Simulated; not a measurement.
# ZnS: zone-centre modes as displacements

Wurtzite-2H (ZnS) in the hexagonal space group P6₃mc, a = 3.738 Å and c = 6.143 Å. Drawn are two of the zone-centre modes. The arrows give direction and relative size of each atom's displacement. Modes computed with LDA by linear response (a plane-wave cutoff of 420 eV and 9 × 9 × 6 k-points), at the computed lattice constants.

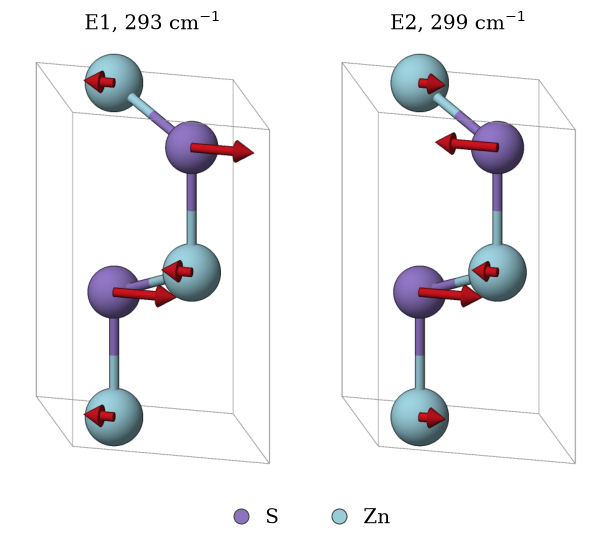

The E1 mode at 293 cm⁻¹ is twofold, so the motion can also point elsewhere; in it S has 67 % of the kinetic energy. It absorbs infrared light. The E2 mode at 299 cm⁻¹ is twofold, so the motion can also point elsewhere; in it S has 74 % of the kinetic energy. It absorbs no infrared light. For polar vibrations these are the transverse frequencies; the longitudinal partner, which the crystal's own electric field lifts, lies higher.

Run time: 63 s on 8 threads of Intel Xeon at 2.70GHz, shared host (DFPT phonons, LDA, ZnS, 4 atoms, k-mesh 9×9×6, cutoff 420 eV).
